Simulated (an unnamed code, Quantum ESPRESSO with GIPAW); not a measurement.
# Geometry and NMR shieldings of LiPF6

Aim: relax the atoms of LiPF6 and see how far that moves its NMR shieldings.

Main program and level: unnamed code; DFT, PBEsol, plane-wave PAW, default files, scalar-relativistic, relaxation.

**1. The starting structure**

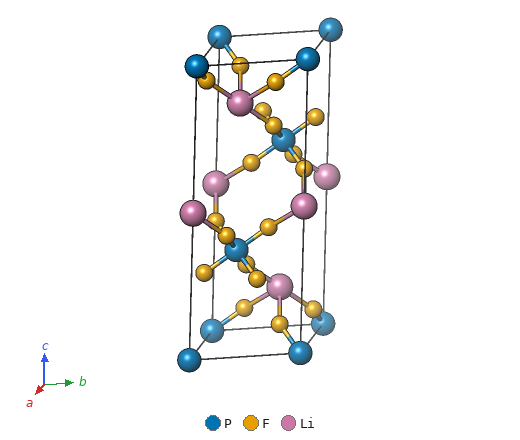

The cell as given, slightly off an axis (phosphorus blue, fluorine orange, lithium pink). This picture shows the conventional cell, with its axes. Bonds to atoms that aren't drawn are left out. Some periodic images of atoms are drawn too.

The unnamed code does the relaxation; the shieldings come from Quantum ESPRESSO with GIPAW.

**2. Relaxing the atoms**

The atoms that the input leaves free are moved downhill until their forces fall under the threshold; the cell stays fixed.

Contents of input.yaml:

```yaml
crystal:
  lattice:
    - [2.4012630203, 1.3863698512, 4.1537747338]
    - [-2.4012630203, 1.3863698512, 4.1537747338]
    - [0.0, -2.7727397023, 4.1537747338]
  atoms:
    - { symbol: P, position: [0.0, 0.0, 0.0] }
    - { symbol: F, position: [0.32608429, 0.1169386, 0.7813682] }
    - { symbol: F, position: [0.7813682, 0.32608429, 0.1169386] }
    - { symbol: F, position: [0.1169386, 0.7813682, 0.32608429] }
    - { symbol: F, position: [0.2186318, 0.67391571, 0.8830614] }
    - { symbol: F, position: [0.8830614, 0.2186318, 0.67391571] }
    - { symbol: F, position: [0.67391571, 0.8830614, 0.2186318] }
    - { symbol: Li, position: [0.5, 0.5, 0.5] }
kpoints:
  mp_grid: { grid: [4, 4, 4] }
scf:
  occupations: { method: fixed }
hamiltonian:
  xc: pbesol
relax:
  f_tol: 0.015
  max_steps: 80
output:
  forces: true
```

On the command line:

```console
> dft run input.yaml --threads 4 --pin off --max-ram 8192MiB --backend cpu --events-out ev --progress --plain --runs-dir out
```

Numbers of over 12 decimals in the logs are rounded to 6 here.

Output:

```text
Engine: dft, x86_64-unknown-linux-gnu
Pseudopotentials: kind: paw
Pseudopotential: P, paw, valence charge 5, recommended cutoff 420 eV (normal), P.paw
Pseudopotential: F, paw, valence charge 7, recommended cutoff 420 eV (normal), F.paw
Pseudopotential: Li, paw, valence charge 3, recommended cutoff 420 eV (normal), Li.paw
Functional definition: PBEsol
  exchange = pbesol_x
  correlation = pbesol_c
Crystal: 8 atoms, lattice volume = 82.968 Å³
Basis set: ecut = 420 eV, 1627 PW (Γ), exchange–correlation on 72×72×72 points (8 copies of the dense FFT grid, shifted against one another)
Bands: 33, of which v1, the nominal top of the filled ones, is band 25 counted from 1 (24 counted from 0)
Symmetry: 6 space group operations
Space group: R-3 (ITA 148), of the structure as read, at distance tolerance 4.4e-5 Å
k-points: 14 of 64
Non-local potential: P, projectors of the file, l = 0: 2, l = 1: 2, l = 2: 2
Non-local potential: F, projectors of the file, l = 0: 2, l = 1: 2, l = 2: 1
Non-local potential: Li, projectors of the file, l = 0: 3, l = 1: 2, l = 2: 1
PAW form: soft (Blöchl's): semilocal exchange-correlation on the pseudo side does not see the compensation charge
PAW frozen core: P, regenerated for the run's functional, and the local potential with it (the file was generated under x = pbe(κ = 0.804, μ = 0.219515), c = pbe(β = 0.066725))
PAW frozen core: F, regenerated for the run's functional, and the local potential with it (the file was generated under x = pbe(κ = 0.804, μ = 0.219515), c = pbe(β = 0.066725))
PAW one-centre angular grid: P, 110 points (default); XC on 64 Gauss nodes
PAW one-centre angular grid: F, 110 points (default); XC on 64 Gauss nodes
PAW one-centre angular grid: Li, 110 points (default); XC on 64 Gauss nodes
Initial density: superposition of atomic densities (neutral atoms: chi_scale 0, normalization atom), corrected by the library's trained network
Initial wavefunctions: pseudopotential atomic-orbital guess
Functional: x = pbesol(κ = 0.804, μ = 0.123457), c = pbesol(β = 0.046)
SCF iter   1: F=—  HF=-5751.224238 eV  |F-HF|=—  |Δ(HF+E_count)|=         —  Δρ=1.47e-2  dr2=1.01e-1  ethr=1.77e-3  ⟨swp⟩=5.5  Hψ=2109  notcnv=0  defer=83
preconditioner: auto → none  [insulator: Δε(μ)=8.149 eV  Ē_g=20.936 eV  n_scr=14 (ndim 8)  ℏωp=28.2 eV  f_vac=0.131  ε∞_Penn≈2.8]
SCF iter   2: F=—  HF=-5751.194818 eV  |F-HF|=—  |Δ(HF+E_count)|=   2.94e-2  Δρ=4.39e-3  dr2=8.80e-3  ethr=2.02e-4  ⟨swp⟩=2.9  Hψ=903  notcnv=0  defer=81
SCF iter   3: F=—  HF=-5751.191876 eV  |F-HF|=—  |Δ(HF+E_count)|=   2.94e-3  Δρ=8.43e-4  dr2=2.24e-4  ethr=1.76e-5  ⟨swp⟩=3.0  Hψ=738  notcnv=0  defer=70
automatic band count: iteration 3 solves 32 bands in place of 33: the levels show a gap, and the empty bands left out lie too high to hold charge; the band table lists the bands solved (type scf.n_extra_bands for more)
SCF iter   4: F=—  HF=-5751.191950 eV  |F-HF|=—  |Δ(HF+E_count)|=   7.40e-5  Δρ=2.27e-4  dr2=1.39e-5  ethr=4.48e-7  ⟨swp⟩=2.0  Hψ=803  notcnv=0  defer=69
iter 5 did not close the SCF: its close was put off for the readings that it lacked (scf_convergence_deferred on its scf_iter line)
SCF iter   5: F=-5751.191962 eV  HF=-5751.191962 eV  |F-HF|=3.37e-7  |Δ(HF+E_count)|=   1.19e-5  Δρ=3.32e-5  dr2=2.94e-7  ethr=2.78e-8  ⟨swp⟩=2.1  Hψ=700  notcnv=0  defer=70
SCF iter   6: F=-5751.191962 eV  HF=-5751.191962 eV  |F-HF|=3.14e-10  |Δ(HF+E_count)|=   3.65e-7  Δρ=3.52e-6  dr2=4.68e-9  ethr=5.88e-10  ⟨swp⟩=2.0  Hψ=1417  notcnv=0
SCF 1 converged in 6 iterations: F = -5751.191962 eV  dr2 = 4.68e-9
  greatest PAW one-centre occupation: 1.000 electrons in one spin orbital (limit 2), on the Li atom at site 7 (counted from 0), in its partial waves of l = 0
relax step   1: F+E_penalty+E_count = -5751.19196188 eV  Δ(F+E_penalty+E_count) = +0.000e0 eV  max|allowed force component| = 1.017e-1 eV/Å  Δτ_max = 0.0000 Å  (6 SCF iters, dr2 threshold 5.63e-6 eV, accepted)
[...]
relax step   2: F+E_penalty+E_count = -5751.19376614 eV  Δ(F+E_penalty+E_count) = -1.804e-3 eV  max|allowed force component| = 6.452e-2 eV/Å  Δτ_max = 0.0062 Å  (4 SCF iters, dr2 threshold 6.46e-7 eV, accepted)
[...]
relax step   3: F+E_penalty+E_count = -5751.19617895 eV  Δ(F+E_penalty+E_count) = -2.413e-3 eV  max|allowed force component| = 4.608e-3 eV/Å  Δτ_max = 0.0272 Å  (5 SCF iters, dr2 threshold 2.60e-7 eV, accepted)
[...]
relax step   4: F+E_penalty+E_count = -5751.19617898 eV  Δ(F+E_penalty+E_count) = -3.717e-8 eV  max|allowed force component| = 4.547e-3 eV/Å  Δτ_max = 0.0000 Å  (2 SCF iters, accepted)
SCF converged after 2 iterations
Free energy (F): -5751.196179 eV
Harris-Foulkes:  -5751.196179 eV  (|F-HF|=4.88e-9)
Internal energy: -5751.196179 eV  (E = F + TS)
E sigma→0 (E₀):  -5751.196179 eV
Fermi energy:    0.508567 eV
--- Per-component energies (eV) ---
  E_band       = -405.884672
  E_kinetic    = 1346.577910
  E_local      = -4011.463798  (includes V_loc(G=0)·N_el)
  E_nonlocal   = 437.992407
  E_hartree    = 1461.731195
  E_xc         = -545.848834
  E_vxc        = -686.303816  (∫ρ·V_xc dr)
  E_paw        = -1736.940173  (= ΣΔE_a)
  E_vpaw       = -416.160327  (= ΣTr[D̂ρ^β])
  E_aug_tail   = 0.012575  (compensation charges beyond the density's cutoff)
  E_ewald      = -2703.558212
  E_core_change = 0.300752  (= ΣΔE_core)
  E_smearing   = -0.000000  (= −TS)
  E_closure    = -0.000000  (closes the sum)
  Σ components = -5751.196179   (vs F -5751.196179, Δ=0.00e0)
--- Forces (eV/Å), atoms counted from 1 ---
  atom   1  P      0.00000000    -0.00000000     0.00000000
  atom   2  F     -0.00454707    -0.00084658    -0.00126318
  atom   3  F      0.00300670    -0.00351459    -0.00126318
  atom   4  F      0.00154037     0.00436117    -0.00126318
  atom   5  F     -0.00300670     0.00351459     0.00126318
  atom   6  F     -0.00154037    -0.00436117     0.00126318
  atom   7  F      0.00454707     0.00084658     0.00126318
  atom   8  Li     0.00000000     0.00000000     0.00000000
  max |Σ_I F_I| component: 6.51e-19 eV/Å
--- Relaxed structure (4 steps of the walk, 4 accepted, 0 SCFs on fresh bases) ---
  F+E_penalty+E_count = -5751.19617898 eV   max|allowed force component| = 4.547e-3 eV/Å
  atoms:
    - { symbol: P, position: [0, -1.272213522749084e-19, 0] }
    - { symbol: F, position: [0.331767, 0.109309, 0.783706] }
    - { symbol: F, position: [0.783706, 0.331767, 0.109309] }
    - { symbol: F, position: [0.109309, 0.783706, 0.331767] }
    - { symbol: F, position: [0.216294, 0.668233, 0.890691] }
    - { symbol: F, position: [0.890691, 0.216294, 0.668233] }
    - { symbol: F, position: [0.668233, 0.890691, 0.216294] }
    - { symbol: Li, position: [0.5, 0.5, 0.500000] }
```

It took 0.89 s on 4 threads of AMD EPYC 9R45, shared host; peak memory 0.45 GiB; 2.9 s of CPU time.

The steps of the relaxation:

| step | energy less that of the first step (eV) | largest force component (eV/Å) |
| --- | --- | --- |
| 1 | 0.0000 | 0.1017 |
| 2 | -0.0018 | 0.0645 |
| 3 | -0.0042 | 0.0046 |
| 4 | -0.0042 | 0.0045 |

The run keeps the 6 symmetry operations that it works with, so distortions that break them were not tested.

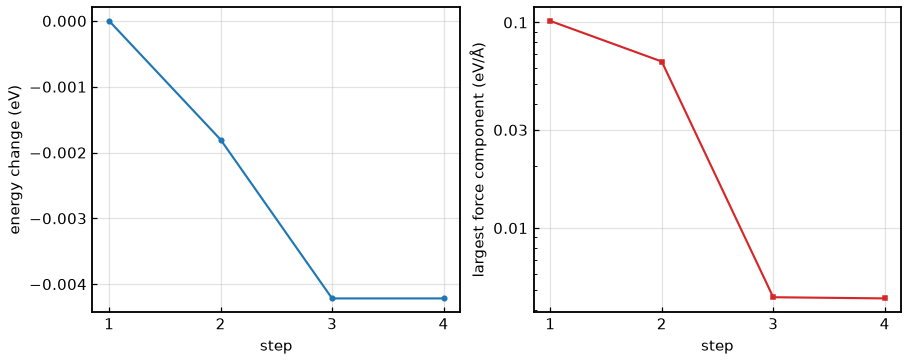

Energy and largest force along the relaxation.

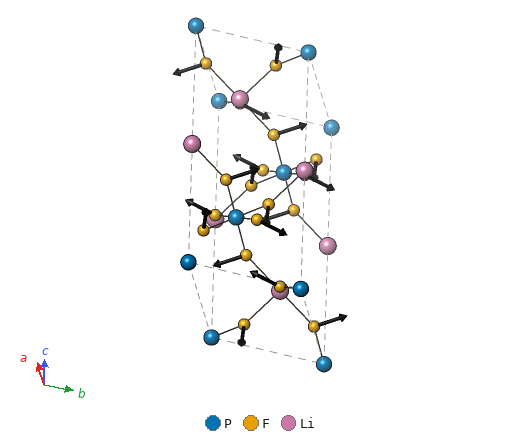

Displacements in the relaxation, exaggerated; the longest in the cell stands for 0.03 Å. Bonds to atoms that aren't drawn are left out. Some periodic images of atoms are drawn too.

The atoms that moved most (Å):

| atom | dx | dy | dz | length |
| --- | --- | --- | --- | --- |
| F5 | 0.008 | -0.032 | -0.002 | 0.033 |
| F2 | 0.032 | -0.009 | 0.002 | 0.033 |
| F4 | -0.024 | -0.023 | 0.002 | 0.033 |
| F7 | -0.032 | 0.009 | -0.002 | 0.033 |
| F3 | -0.008 | 0.032 | 0.002 | 0.033 |
| F6 | 0.024 | 0.023 | -0.002 | 0.033 |

Final coordinates:

```xyz
8
Lattice="2.4013 1.3864 4.1538 -2.4013 1.3864 4.1538 0.0000 -2.7727 4.1538" Properties=species:S:1:pos:R:3 pbc="T T T"
P     0.0000    0.0000    0.0000
F     0.5342   -1.5615    5.0875
F     1.0852    1.2434    5.0875
F    -1.6194    0.3181    5.0875
F    -1.0852   -1.2434    7.3739
F     1.6194   -0.3181    7.3739
F    -0.5342    1.5615    7.3739
Li    0.0000    0.0000    6.2307
```

The relaxation ends 0.5 meV an atom lower, with a largest force component of 0.0045 eV/Å.

**3. Shieldings on the relaxed structure**

The current that a uniform magnetic field induces gives the shielding at each nucleus.

pw.x and gipaw.x (a patched development version of Quantum ESPRESSO), PBEsol, 55 Ry, mesh 4×4×4.

Contents of nmr.in:

```
&inputgipaw
  job = 'nmr'
  prefix = 'x'
  tmp_dir = './tmp/'
  restart_mode = 'from_scratch'
  verbosity = 'low'
  q_gipaw = 0.01
  spline_ps = .true.
  conv_threshold = 1.0d-14
  use_nmr_macroscopic_shape = .false.
  pawproj(1) = .true.
  pawproj(2) = .true.
  pawproj(3) = .true.
/
```

On the command line:

```console
> mpirun -np 4 gipaw.x -in nmr.in > nmr.out
```

Output:

```text
[a note of our patched build left out]

     Parallelizing q-star over 1 images

     IMPORTANT: XC functional enforced from input :
     Exchange-correlation= PBESOL
                           (   1   4  10   8   0   0   0)
     Any further DFT definition will be discarded
     Please, verify this is what you really want

     Check: negative core charge=   -0.000003
     scalapack distributed-memory algorithm (size of sub-group:  2*  2 procs)
[...]
WARNING: some symmetry operations do not permute x, y and z, so the susceptibility and the shape term are
     wrong: all shieldings move alike (in wurtzite BN nosym gave 13 and 6 ppm more at 3 and 6 points an axis).
     Run pw.x with nosym, and raise the mesh until the susceptibility stays

     alpha_pv=     80.8094 eV

     spline_ps is .false., expect some extrapolation errors

     q-space interpolation up to    66.00 Rydberg

     GIPAW job: nmr
     NMR macroscopic correction: no
[...]
Computing the magnetic susceptibility     isolve=0    ethr=  0.1000E-13
     Starting from scratch
[...]
Total NMR chemical shifts in ppm: ---------------------------------------
     (adopting the Simpson convention for anisotropy and asymmetry)-----------

     Atom  1  P   pos: (  0.000000  0.000000  0.000000)  Total sigma:         390.04
[...]
P       1    anisotropy:     -0.02    eta:    0.0001
[...]
Atom  2  F   pos: (  0.106960 -0.312667  1.018677)  Total sigma:         207.29
[...]
F       2    anisotropy:    193.99    eta:    0.0127
[...]
Atom  3  F   pos: (  0.217298  0.248964  1.018677)  Total sigma:         207.29
[...]
Atom  4  F   pos: ( -0.324258  0.063703  1.018677)  Total sigma:         207.29
[...]
Atom  5  F   pos: ( -0.217298 -0.248964  1.476488)  Total sigma:         207.29
[...]
Atom  6  F   pos: (  0.324258 -0.063703  1.476488)  Total sigma:         207.29
[...]
Atom  7  F   pos: ( -0.106960  0.312667  1.476488)  Total sigma:         207.29
[...]
Atom  8  Li  pos: (  0.000000  0.000000  1.247582)  Total sigma:          82.18
[...]
Li      8    anisotropy:      0.39    eta:    0.0000
[...]
JOB DONE.
```

Before and after:

| site | atom no. | mean bond before (Å) | after (Å) | σ_iso before (ppm) | after (ppm) |
| --- | --- | --- | --- | --- | --- |
| P | 1 | 1.616 | 1.620 | 392.7 | 390.0 |
| F | 2 | 1.804 | 1.814 | 210.1 | 207.3 |
| Li | 8 | 1.993 | 2.008 | 82.15 | 82.18 |

**4. What came out**

| Property | Result |
| --- | --- |
| σ_iso of P | 390.0 ppm |
| σ_iso of F | 207.3 ppm |
| σ_iso of Li | 82.18 ppm |

In words: The largest change of shielding is -2.9 ppm, on F. The largest move of an atom is 0.033 Å in the cell's frame. This build of gipaw.x prints that it is not audited and that its numbers are no references by themselves. The session's other runs are not shown; 2 of its 19 runs failed.

[Banner, clock, file and message-heading lines were taken out of the pw.x and gipaw.x logs.]

[Logs are printed without paths, hosts, clocks, repeated set-up lines and the standing remarks that a program may print on its own settings, such as how far it seeks lower states.]

[Hosts, paths, dates, database ids (printed as entryN), source tags and the programs' standing remarks are cut or masked in the printed files.]

[This study's Quantum ESPRESSO runs used a patched development version (8.0dev).]
